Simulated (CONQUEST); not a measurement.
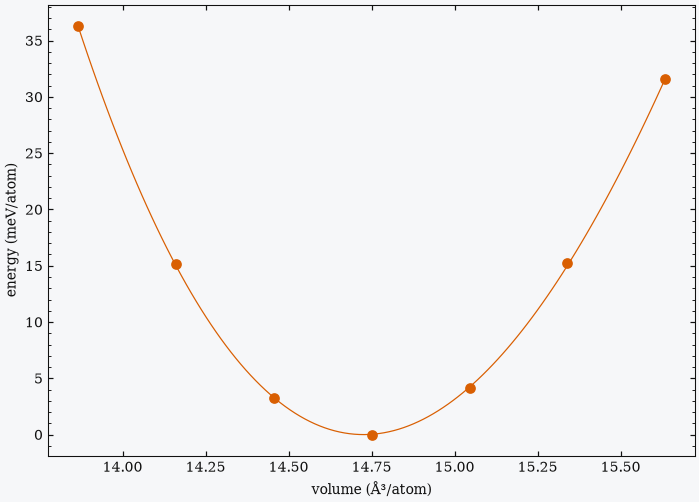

Plotted: energy against volume for Pd, space group Fm-3m (No. 225).

Cell as given: a = 2.753 Å, b = 2.753 Å, c = 3.893 Å, α = 90.00°, β = 90.00°, γ = 90.00°; 2 atoms.

Method: DFT in numerical atomic orbitals with pseudopotentials, no spin polarisation; energies at scaled volumes of the given cell, shape and fractions fixed, counted from the fit's minimum, third-order Birch-Murnaghan fit (CONQUEST 1.3). Level: PBEsol.

- k mesh: 8×8×6
- occupations: Fermi–Dirac
- smearing width: 0.05 eV
- potentials: PseudoDojo NC PBEsol
- program settings: basis DZP, grid points 32,32,40

### Give the fitted equation-of-state parameters.

A third-order Birch–Murnaghan fit gives V0 = 14.73 Å³/atom, B0 = 204 GPa and B′ = 5.2.

Time and hardware: the PBEsol equation of state behind this took 4.5 min of wall time on one thread of AMD EPYC 9R45 (Zen 5). The host was shared with other jobs, which can slow a run.
